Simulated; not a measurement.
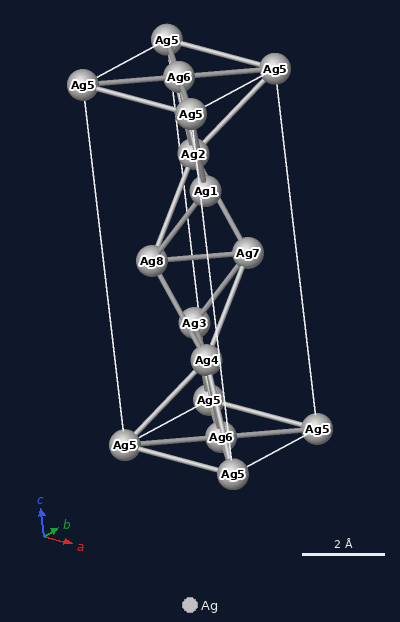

Fig. 1: The input geometry (ball-and-stick view of the cell of the calculation, seen slightly off an axis; atoms are numbered from 1 in the order of the input).

# Single-point calculation of Ag

The run: single-point calculation of Ag (8 atoms in the cell). Method and program: DFT PBE, scalar-relativistic, plane waves, PAW, no spin polarisation.

The structure derives from an entry of the Crystallography Open Database. It belongs to a series of runs on one base structure; here: the relaxed cell repeated 2 times. Figures and captions count atoms from 1; the log counts them from 0 in places.

Log
```
Engine: dft, x86_64-unknown-linux-gnu
Pseudopotentials: kind: paw
Pseudopotential: Ag, paw, valence charge 19, recommended cutoff 420 eV (normal), Ag.paw
Functional definition: PBE
  parameter kappa = 0.804
  parameter beta = 0.06672455060314922
  exchange = pbe_x(kappa = kappa, mu = beta*pi^2/3)
  correlation = pbe_c(beta = beta)
Crystal: 8 atoms, lattice volume = 142.867 Å³
Basis set: ecut = 420 eV, 2771 PW (Γ), exchange–correlation on 40×72×144 points (8 copies of the dense FFT grid, shifted against one another)
Bands: 92, of which v1, the nominal top of the filled ones, is band 76 counted from 1 (75 counted from 0)
Symmetry: 16 space group operations
Space group: P63/mmc (ITA 194), of the structure as read, at distance tolerance 5.2e-5 Å
k-points: 621 of 4096
Non-local potential: Ag, projectors of the file, l = 0: 3, l = 1: 2, l = 2: 2, l = 3: 1
PAW form: soft (Blöchl's): semilocal exchange-correlation on the pseudo side does not see the compensation charge
PAW one-centre angular grid: Ag, 590 points (default); XC on 64 Gauss nodes
Initial density: superposition of atomic densities (neutral atoms: chi_scale 0, normalization atom), corrected by the library's trained network
Initial wavefunctions: pseudopotential atomic-orbital guess
Functional: x = pbe(κ = 0.804, μ = 0.2195149727645171), c = pbe(β = 0.06672455060314922)
SCF iter   1: F=—  HF=-60724.421191 eV  |F-HF|=—  |Δ(HF+E_count)|=         —  Δρ=1.02e-3  dr2=4.82e-4  ethr=1.77e-3  ⟨swp⟩=4.8  Hψ=170826  notcnv=0  defer=2009
preconditioner: auto → Kerker (q_TF=auto, 2.757 Å⁻¹)  [metal: Δε(μ)=0.009 eV  Ē_g=10.732 eV  σ=0.150 eV  W_gap=0.03  n_scr=54 (ndim 8)  ℏωp=29.1 eV  f_vac=0.000  D(μ)=2.22/eV (n_scr^D=12)]
SCF iter   2: F=—  HF=-60724.424867 eV  |F-HF|=—  |Δ(HF+E_count)|=   3.68e-3  Δρ=5.95e-4  dr2=1.57e-4  ethr=3.17e-7  ⟨swp⟩=3.0  Hψ=124577  notcnv=0  defer=2035
SCF iter   3: F=—  HF=-60724.425280 eV  |F-HF|=—  |Δ(HF+E_count)|=   4.13e-4  Δρ=1.09e-4  dr2=1.85e-5  ethr=1.04e-7  ⟨swp⟩=2.0  Hψ=78824  notcnv=0  defer=2035
SCF iter   4: F=—  HF=-60724.425192 eV  |F-HF|=—  |Δ(HF+E_count)|=   8.83e-5  Δρ=3.31e-5  dr2=1.88e-6  ethr=1.22e-8  ⟨swp⟩=2.0  Hψ=78783  notcnv=0  defer=2035
SCF iter   5: F=—  HF=-60724.425192 eV  |F-HF|=—  |Δ(HF+E_count)|=   2.72e-7  Δρ=1.01e-5  dr2=3.51e-7  ethr=1.24e-9  ⟨swp⟩=2.1  Hψ=68004  notcnv=0  defer=2035
SCF iter   6: F=-60724.425192 eV  HF=-60724.425192 eV  |F-HF|=1.18e-8  |Δ(HF+E_count)|=   6.41e-8  Δρ=2.98e-6  dr2=2.22e-8  ethr=6.58e-11  ⟨swp⟩=12.7  Hψ=362994  notcnv=0
SCF 1 converged in 6 iterations: F = -60724.425192 eV  dr2 = 2.22e-8
  greatest PAW one-centre occupation: 1.000 electrons in one spin orbital (limit 2), on the Ag atom at site 3 (counted from 0), in its partial waves of l = 0
SCF converged after 6 iterations
Free energy (F): -60724.425192 eV
Harris-Foulkes:  -60724.425192 eV  (|F-HF|=1.18e-8)
Internal energy: -60724.400252 eV  (E = F + TS)
E sigma→0 (E₀):  -60724.412722 eV
Entropy (-TS):   -0.024940 eV (-3.118 meV/atom)
Fermi energy:    16.365154 eV
--- Per-component energies (eV) ---
  E_band       = -2008.167860
  E_kinetic    = 4215.896119
  E_local      = -18127.488866  (includes V_loc(G=0)·N_el)
  E_nonlocal   = 640.429428
  E_hartree    = 8216.448309
  E_xc         = -1477.746550
  E_vxc        = -1877.521366  (∫ρ·V_xc dr)
  E_paw        = -31216.251195  (= ΣΔE_a)
  E_vpaw       = -3292.390186  (= ΣTr[D̂ρ^β])
  E_aug_tail   = 0.002611  (compensation charges beyond the density's cutoff)
  E_ewald      = -22975.690106
  E_smearing   = -0.024940  (= −TS)
  E_closure    = 0.000000  (closes the sum)
  Σ components = -60724.425192   (vs F -60724.425192, Δ=0.00e0)
--- Forces (eV/Å), atoms counted from 1 ---
  atom   1  Ag     0.00000000    -0.00142014    -0.00000000
  atom   2  Ag     0.00000000    -0.00142014    -0.00000000
  atom   3  Ag     0.00000000     0.00142014     0.00000000
  atom   4  Ag    -0.00000000     0.00142014     0.00000000
  atom   5  Ag     0.00000000     0.00000000    -0.00000000
  atom   6  Ag     0.00000000    -0.00000000    -0.00000000
  atom   7  Ag     0.00000000     0.00000000    -0.00000000
  atom   8  Ag     0.00000000     0.00000000    -0.00000000
  max |Σ_I F_I| component: 3.47e-18 eV/Å
--- Stress (GPa, compression-positive) ---
        0.041559       0.000000      -0.000000
        0.000000      -0.348775      -0.000000
       -0.000000      -0.000000       0.294884
  P = ⅓ Tr σ = -0.0041 GPa (-0.041 kbar)
--- Band table (eV; the first three rows and the last of 621) ---
  k-point 0: bands = ["-75.5052", "-75.4998", "-75.4963", "-75.4915", "-75.4915", "-75.4909", "-75.4867", "-75.4867", "-39.0483", "-39.0393", "-39.0393", "-39.0313", "-39.0313", "-38.9813", "-38.9784", "-38.9697", "-38.9697", "-38.9580", "-38.9580", "-38.9440", "-38.9440", "-38.9348", "-38.9348", "-38.9331", "-38.9312", "-38.9242", "-38.9223", "-38.9204", "-38.9184", "-38.9115", "-38.9109", "-38.9095", "8.8904", "10.2336", "10.2348", "10.2374", "10.3840", "10.3840", "10.4776", "10.4776", "10.5743", "10.5743", "11.5271", "11.5271", "11.6996", "11.6999", "11.7036", "11.7036", "11.7246", "11.9084", "11.9088", "11.9113", "11.9113", "11.9424", "11.9426", "11.9691", "11.9766", "12.4842", "12.4849", "12.7868", "12.7881", "12.7888", "12.7888", "12.9867", "12.9867", "12.9918", "12.9927", "13.1346", "13.1346", "13.3615", "13.3628", "13.4180", "13.4180", "13.5214", "13.5214", "16.0743", "16.6050", "16.6050", "17.6900", "17.6900", "19.7334", "20.8801", "20.8801", "22.4757", "22.4757", "26.9950", "26.9950", "27.1755", "27.1957", "27.5098", "27.5098", "29.2024"]
  k-point 1: bands = ["-75.5051", "-75.4999", "-75.4962", "-75.4916", "-75.4914", "-75.4909", "-75.4868", "-75.4866", "-39.0480", "-39.0399", "-39.0396", "-39.0309", "-39.0306", "-38.9868", "-38.9730", "-38.9714", "-38.9683", "-38.9591", "-38.9569", "-38.9455", "-38.9424", "-38.9360", "-38.9337", "-38.9330", "-38.9311", "-38.9244", "-38.9226", "-38.9201", "-38.9181", "-38.9115", "-38.9112", "-38.9096", "8.8979", "10.1596", "10.2351", "10.2917", "10.3718", "10.3731", "10.4373", "10.5095", "10.5824", "10.6099", "11.5224", "11.5275", "11.7010", "11.7013", "11.7053", "11.7053", "11.7229", "11.8478", "11.8614", "11.9058", "11.9062", "11.9397", "11.9400", "11.9670", "12.1334", "12.4873", "12.4881", "12.6912", "12.7822", "12.7835", "12.7995", "12.9632", "12.9980", "12.9990", "13.0642", "13.0945", "13.1985", "13.3588", "13.3601", "13.4145", "13.4221", "13.5205", "13.5227", "16.0157", "16.5343", "16.6770", "17.6507", "17.7242", "19.8045", "20.8413", "20.8720", "22.5172", "22.5199", "26.5920", "26.8628", "26.9851", "27.3306", "27.7089", "27.7779", "29.2680"]
  k-point 2: bands = ["-75.5050", "-75.5002", "-75.4958", "-75.4917", "-75.4912", "-75.4910", "-75.4869", "-75.4865", "-39.0470", "-39.0409", "-39.0405", "-39.0297", "-39.0293", "-38.9933", "-38.9732", "-38.9672", "-38.9664", "-38.9600", "-38.9556", "-38.9470", "-38.9409", "-38.9372", "-38.9329", "-38.9328", "-38.9310", "-38.9251", "-38.9232", "-38.9195", "-38.9175", "-38.9122", "-38.9117", "-38.9097", "8.9203", "10.0637", "10.2397", "10.3277", "10.3432", "10.3465", "10.3990", "10.5372", "10.6226", "10.6704", "11.5172", "11.5197", "11.7052", "11.7055", "11.7104", "11.7105", "11.7180", "11.7568", "11.8175", "11.8984", "11.8988", "11.9320", "11.9322", "12.0282", "12.3281", "12.4966", "12.4973", "12.5902", "12.6917", "12.7696", "12.7708", "12.9884", "13.0152", "13.0162", "13.0544", "13.2045", "13.2544", "13.3508", "13.3520", "13.4115", "13.4270", "13.5201", "13.5241", "15.8522", "16.4659", "16.7499", "17.6062", "17.7535", "20.0053", "20.7676", "20.8216", "22.6352", "22.6416", "26.0000", "26.6185", "26.8509", "27.1725", "27.9266", "28.3655", "29.4348"]
  k-point 620: bands = ["-75.4918", "-75.4918", "-75.4910", "-75.4910", "-75.4871", "-75.4871", "-75.4863", "-75.4863", "-39.0418", "-39.0418", "-39.0417", "-39.0417", "-39.0251", "-39.0251", "-39.0250", "-39.0250", "-38.9764", "-38.9764", "-38.9659", "-38.9659", "-38.9629", "-38.9629", "-38.9543", "-38.9543", "-38.9489", "-38.9489", "-38.9414", "-38.9414", "-38.9382", "-38.9382", "-38.9327", "-38.9327", "10.2766", "10.2766", "10.2855", "10.2855", "10.3439", "10.3439", "10.6003", "10.6003", "10.7117", "10.7117", "10.8263", "10.8263", "11.4664", "11.4664", "11.5203", "11.5203", "11.7481", "11.7481", "12.1642", "12.1642", "12.4205", "12.4205", "12.4485", "12.4485", "12.8247", "12.8247", "13.2505", "13.2505", "13.3357", "13.3357", "13.3947", "13.3947", "13.4073", "13.4073", "13.4402", "13.4402", "13.5225", "13.5225", "13.5269", "13.5269", "16.3435", "16.3435", "16.8973", "16.8973", "17.5020", "17.5020", "17.7988", "17.7988", "20.5890", "20.5890", "20.6645", "20.6645", "22.9870", "22.9870", "23.0706", "23.0706", "25.9630", "25.9630", "26.3990", "26.3990"]
```

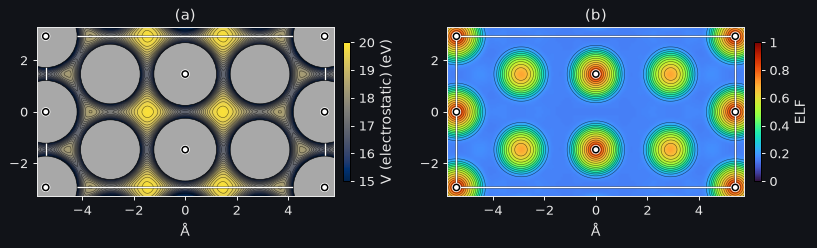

Fig. 2: (a) electrostatic potential (local pseudopotential plus Hartree) felt by an electron; (b) electron localisation function on the (111) plane of the calculation cell. Circles mark the nuclei in the plane (Ag). Grey discs, where drawn, cover atomic cores. The section cuts through Ag sites. Ag–Ag (2.94 Å): the ELF is about 0.15 at the midpoint; no shared electron pair. The strong features right at Ag lie inside the PAW spheres (semicore, d or f shells) and say nothing about bonding. Outside the cores the potential energy rises away from the atoms and is highest about 1.9 Å from the nearest atoms; outside the discs it spans about 5 eV, and its zero is arbitrary. Core electrons are frozen (PAW), so the fields are smoothed inside the atomic spheres.

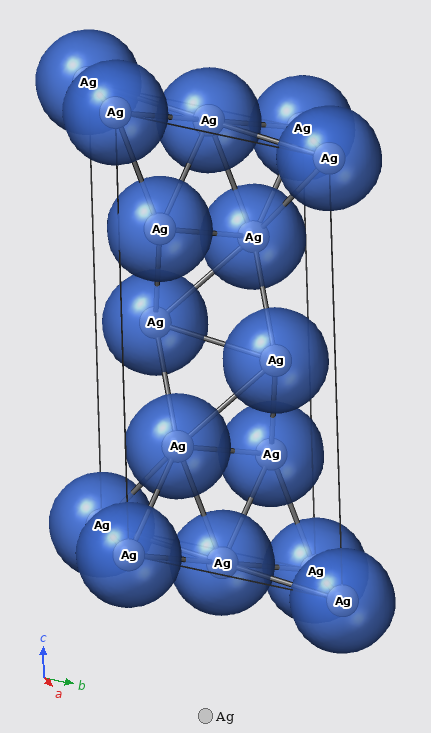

Fig. 3: Isosurface of the valence electron density at 0.3 e/Å³ (blue), seen slightly off an axis. Sticks mark near contacts. The outline is the calculation cell. At this value the density breaks into separate islands; it holds about 90 % of the electrons treated as valence (semicore included). It is pinched off along the Ag–Ag (2.93 Å) contacts. On the grid the lowest density along these lines, outside the cores, is 0.2 e/Å³ (Ag–Ag, 2.93 Å).

This output came from the following input.

Input file
```yaml
crystal:
  lattice:
    - [-2.9368174862, 0.0, 0.0]
    - [0.0, 5.0867170987, 0.0]
    - [1.4684087431, -2.5433585493, -9.5635118913]
  atoms:
    - { symbol: Ag, position: [0.875, 0.2083333333, 0.75] }
    - { symbol: Ag, position: [0.375, 0.7083333333, 0.75] }
    - { symbol: Ag, position: [0.125, 0.7916666667, 0.25] }
    - { symbol: Ag, position: [0.625, 0.2916666667, 0.25] }
    - { symbol: Ag, position: [0.0, 0.0, 0.0] }
    - { symbol: Ag, position: [0.5, 0.5, 0.0] }
    - { symbol: Ag, position: [0.75, 0.75, 0.5] }
    - { symbol: Ag, position: [0.25, 0.25, 0.5] }
basis:
  ecutwfc: 420
kpoints:
  mp_grid: { grid: [16, 16, 16] }
hamiltonian:
  xc: pbe
scf:
  occupations: { method: gaussian, width: 0.15 }
output:
  forces: true
  stress: true
  eigenvalues: true
  write_density: true
  write_potential: true
  elf: true
  volumetric_format: npy
```

Launched with:
```bash
dft run input.yaml --threads 2 --pin off --max-ram 5120MiB --backend cpu --events-out ev --progress --plain --runs-dir out
```

Key numbers

```json
{"quantity": "outcome", "value": "converged"}
{"quantity": "space group (tolerance 0.01 Å)", "value": "P6₃/mmc (194)"}
{"quantity": "electrons treated", "value": "152"}
{"quantity": "free energy", "value": "−60724.4252 eV"}
{"quantity": "Fermi energy", "value": "16.365 eV"}
{"quantity": "gap on the k-point mesh", "value": "none (metallic)"}
{"quantity": "pressure", "value": "0.00 GPa"}
{"quantity": "largest force (length of the vector)", "value": "0.001 eV/Å"}
{"quantity": "hardware", "value": "2 threads of Intel Xeon @ 2.50GHz (Skylake/Cascade Lake), 189 GiB of memory available, shared host"}
{"quantity": "wall time", "value": "7.5 min (CPU time 13 min)"}
{"quantity": "peak memory", "value": "4.2 GiB"}
```
